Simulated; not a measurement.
**Al2O3: one change and its effect**

System: Al2O3 (5 atoms in the cell).
Method of run A: DFT PBEsol, scalar-relativistic, plane waves, PAW, no spin polarisation.

The structure derives from a Materials Project entry. Text and figures count atoms from 1; the logs count them from 0 in places.

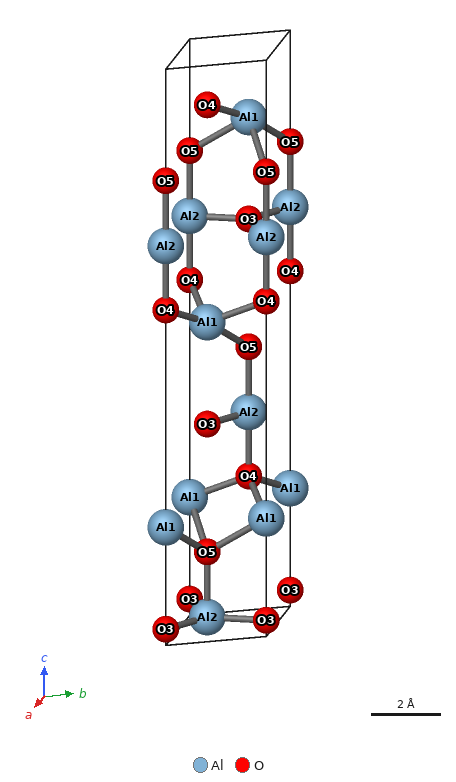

Fig. 1: The structure (ball-and-stick view of the cell 3 times as large as that of the calculation, set on its symmetry axes, seen slightly off an axis; atoms are numbered from 1 in the order of the input).

### Input, run A
```yaml
crystal:
  lattice:
    - [1.534247605, 0.8857982678, 5.8754974187]
    - [-1.534247605, 0.8857982678, 5.8754974187]
    - [0.0, -1.7715965355, 5.8754974187]
  atoms:
    - { symbol: Al, position: [0.7950007353, 0.7950007353, 0.7950007353] }
    - { symbol: Al, position: [0.3067248796, 0.3067248796, 0.3067248796] }
    - { symbol: O, position: [0.9717880947, 0.9717880947, 0.9717880947] }
    - { symbol: O, position: [0.4178820208, 0.4178820208, 0.4178820208] }
    - { symbol: O, position: [0.1935388047, 0.1935388047, 0.1935388047] }
basis:
  ecutwfc: 520.0
kpoints:
  mp_grid: { grid: [9, 9, 9] }
hamiltonian:
  xc: pbesol
scf:
  occupations: { method: gaussian, width: 0.05 }
output:
  forces: true
  stress: true
  eigenvalues: true
```

Command:
```bash
dft run input.yaml --threads 1 --pin off --max-ram 2048MiB --backend cpu --events-out ev --progress --plain --runs-dir out
```

Hardware: 1 thread of Intel Xeon (Granite Rapids), 32 GiB of memory available, shared host.

### Output, shortened to warnings, some set-up lines, iterations and results (run A)
```
Basis set: ecut = 520 eV, 1293 PW (Γ), FFT grids on a1−a3, a2−a3, a3, exchange–correlation on 48×48×96 points (8 copies of the dense FFT grid, shifted against one another)
Symmetry: 6 space group operations
k-points: 85 of 729 (time reversal used)
Initial density: superposition of atomic densities (neutral atoms: chi_scale 0, normalization atom), corrected by the library's trained network
[...]
SCF iter   1: F=—  HF=-2738.398292 eV  |F-HF|=—  |Δ(HF+E_count)|=         —  Δρ=1.42e-2  dr2=7.76e-2  ethr=1.77e-3  ⟨swp⟩=6.0  Hψ=8458  notcnv=0
SCF iter   2: F=—  HF=-2738.376744 eV  |F-HF|=—  |Δ(HF+E_count)|=   2.15e-2  Δρ=2.00e-3  dr2=1.70e-3  ethr=3.23e-4  ⟨swp⟩=2.9  Hψ=3330  notcnv=0  defer=83
SCF iter   3: F=—  HF=-2738.376492 eV  |F-HF|=—  |Δ(HF+E_count)|=   2.52e-4  Δρ=7.32e-4  dr2=1.19e-4  ethr=7.08e-6  ⟨swp⟩=2.8  Hψ=2380  notcnv=0
SCF iter   4: F=—  HF=-2738.376501 eV  |F-HF|=—  |Δ(HF+E_count)|=   9.00e-6  Δρ=6.72e-5  dr2=2.24e-6  ethr=4.95e-7  ⟨swp⟩=2.0  Hψ=2099  notcnv=0
SCF iter   5: F=—  HF=-2738.376496 eV  |F-HF|=—  |Δ(HF+E_count)|=   5.17e-6  Δρ=1.73e-5  dr2=8.41e-8  ethr=9.31e-9  ⟨swp⟩=2.0  Hψ=2126  notcnv=0
SCF iter   6: F=-2738.376496 eV  HF=-2738.376496 eV  |F-HF|=6.74e-10  |Δ(HF+E_count)|=   5.04e-9  Δρ=4.18e-6  dr2=4.26e-9  ethr=3.50e-10  ⟨swp⟩=2.4  Hψ=4895  notcnv=0
SCF 1 converged in 6 iterations: F = -2738.376496 eV  dr2 = 4.26e-9
SCF converged after 6 iterations
Free energy (F): -2738.376496 eV
Harris-Foulkes:  -2738.376496 eV  (|F-HF|=6.74e-10)
Internal energy: -2738.376496 eV  (E = F + TS)
E sigma→0 (E₀):  -2738.376496 eV
Fermi energy:    8.645567 eV
--- Per-component energies (eV) ---
  E_band       = 3.131848
  E_kinetic    = 581.050589
  E_local      = -1058.943756  (includes V_loc(G=0)·N_el)
  E_nonlocal   = 163.317056
  E_hartree    = 388.087508
  E_xc         = -300.325293
  E_vxc        = -342.899538  (∫ρ·V_xc dr)
  E_paw        = -1367.543315  (= ΣΔE_a)
  E_vpaw       = -115.569531  (= ΣTr[D̂ρ^β])
  E_aug_tail   = 0.002256  (compensation charges beyond the density's cutoff)
  E_ewald      = -1144.165682
  E_core_change = 0.144142  (= ΣΔE_core)
  E_smearing   = -0.000000  (= −TS)
  E_closure    = 0.000000  (closes the sum)
  Σ components = -2738.376496   (vs F -2738.376496, Δ=0.00e0)
--- Forces (eV/Å), atoms counted from 1 ---
  atom   1  Al     0.00000000     0.00000000     4.10293407
  atom   2  Al     0.00000000    -0.00000000    -2.07696943
  atom   3  O      0.00000000     0.00000000     0.84420136
  atom   4  O     -0.00000000    -0.00000000    -1.46328600
  atom   5  O      0.00000000    -0.00000000    -1.40687942
  max |Σ_I F_I| component: 5.72e-7 eV/Å
--- Stress (GPa, compression-positive) ---
       -8.759526       0.000000       0.000000
        0.000000      -8.759526      -0.000000
        0.000000      -0.000000     -10.044200
  P = ⅓ Tr σ = -9.1878 GPa (-91.878 kbar)
```

For run B the input was changed thus:
```diff
-    - { symbol: Al, position: [0.7950007353, 0.7950007353, 0.7950007353] }
+    - { symbol: Al, position: [0.7990241411, 0.7990241411, 0.7990241411] }
```

Predict how the results change.

With the same functional and potentials, run B lies 48.9 meV per atom lower. The gap on the mesh goes from 3.25 to 3.43 eV. The pressure goes from −9.19 to −9.96 GPa. The largest force goes from 4.103 to 2.775 eV/Å. The number of SCF iterations is the same.

### Output, shortened to warnings, some set-up lines, iterations and results (run B)
```
Basis set: ecut = 520 eV, 1293 PW (Γ), FFT grids on a1−a3, a2−a3, a3, exchange–correlation on 48×48×96 points (8 copies of the dense FFT grid, shifted against one another)
Symmetry: 6 space group operations
k-points: 85 of 729 (time reversal used)
Initial density: superposition of atomic densities (neutral atoms: chi_scale 0, normalization atom), corrected by the library's trained network
[...]
SCF iter   1: F=—  HF=-2738.642294 eV  |F-HF|=—  |Δ(HF+E_count)|=         —  Δρ=1.41e-2  dr2=7.64e-2  ethr=1.77e-3  ⟨swp⟩=5.9  Hψ=8363  notcnv=0
SCF iter   2: F=—  HF=-2738.620993 eV  |F-HF|=—  |Δ(HF+E_count)|=   2.13e-2  Δρ=1.92e-3  dr2=1.56e-3  ethr=3.18e-4  ⟨swp⟩=3.0  Hψ=3352  notcnv=0  defer=81
SCF iter   3: F=—  HF=-2738.620755 eV  |F-HF|=—  |Δ(HF+E_count)|=   2.38e-4  Δρ=7.14e-4  dr2=1.12e-4  ethr=6.50e-6  ⟨swp⟩=2.7  Hψ=2311  notcnv=0
SCF iter   4: F=—  HF=-2738.620762 eV  |F-HF|=—  |Δ(HF+E_count)|=   7.10e-6  Δρ=6.19e-5  dr2=1.95e-6  ethr=4.66e-7  ⟨swp⟩=2.0  Hψ=2143  notcnv=0
SCF iter   5: F=—  HF=-2738.620768 eV  |F-HF|=—  |Δ(HF+E_count)|=   6.51e-6  Δρ=1.47e-5  dr2=5.56e-8  ethr=8.10e-9  ⟨swp⟩=2.0  Hψ=2125  notcnv=0
SCF iter   6: F=-2738.620768 eV  HF=-2738.620768 eV  |F-HF|=9.73e-11  |Δ(HF+E_count)|=   4.19e-9  Δρ=3.78e-6  dr2=3.72e-9  ethr=2.32e-10  ⟨swp⟩=2.0  Hψ=4872  notcnv=0
SCF 1 converged in 6 iterations: F = -2738.620768 eV  dr2 = 3.72e-9
SCF converged after 6 iterations
Free energy (F): -2738.620768 eV
Harris-Foulkes:  -2738.620768 eV  (|F-HF|=9.73e-11)
Internal energy: -2738.620768 eV  (E = F + TS)
E sigma→0 (E₀):  -2738.620768 eV
Fermi energy:    8.702976 eV
--- Per-component energies (eV) ---
  E_band       = 3.468352
  E_kinetic    = 580.990467
  E_local      = -1058.648337  (includes V_loc(G=0)·N_el)
  E_nonlocal   = 163.234722
  E_hartree    = 388.177995
  E_xc         = -300.327114
  E_vxc        = -342.907914  (∫ρ·V_xc dr)
  E_paw        = -1367.529303  (= ΣΔE_a)
  E_vpaw       = -115.558598  (= ΣTr[D̂ρ^β])
  E_aug_tail   = 0.002255  (compensation charges beyond the density's cutoff)
  E_ewald      = -1144.665595
  E_core_change = 0.144142  (= ΣΔE_core)
  E_smearing   = -0.000000  (= −TS)
  E_closure    = 0.000000  (closes the sum)
  Σ components = -2738.620768   (vs F -2738.620768, Δ=0.00e0)
--- Forces (eV/Å), atoms counted from 1 ---
  atom   1  Al     0.00000000     0.00000000     2.77470444
  atom   2  Al     0.00000000    -0.00000000    -1.38194455
  atom   3  O      0.00000000     0.00000000     0.57718760
  atom   4  O     -0.00000000    -0.00000000    -0.93094291
  atom   5  O      0.00000000    -0.00000000    -1.03900780
  max |Σ_I F_I| component: 3.22e-6 eV/Å
--- Stress (GPa, compression-positive) ---
      -10.366700      -0.000000       0.000000
       -0.000000     -10.366700       0.000000
        0.000000       0.000000      -9.142125
  P = ⅓ Tr σ = -9.9585 GPa (-99.585 kbar)
```

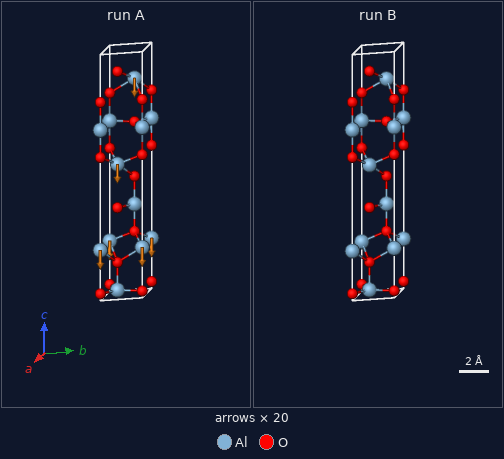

Fig. 2: The two input geometries at one scale (ball-and-stick view of the cell 3 times as large as that of the calculation, set on its symmetry axes, seen slightly off an axis). The orange arrows on the first give the shifts of the atoms relative to the cell, magnified 20 times. The atom that moves furthest is an Al atom (0.071 Å). O stays in place. The lattice vectors keep their values. Among the contacts that change: Al–O 2.112 → 2.074 Å, Al–O 1.932 → 1.962 Å.

### The two runs side by side

| quantity | run A | run B |
| --- | --- | --- |
| outcome | converged | converged |
| free energy per atom (eV) | −547.6753 | −547.7242 |
| gap on the mesh (eV) | 3.25 | 3.43 |
| pressure (GPa) | −9.19 | −9.96 |
| largest force (eV/Å) | 4.103 | 2.775 |
| SCF iterations | 6 | 6 |
| irreducible k-points | 85 | 85 |
| plane waves at Γ | 1293 | 1293 |
| wall time (shared host) | 4.3 s | 3.3 s |

For run A: The cell is under a tension of 9.2 GPa at this level, so it is not at its equilibrium volume. For run B: The cell is under a tension of 10.0 GPa at this level, so it is not at its equilibrium volume.
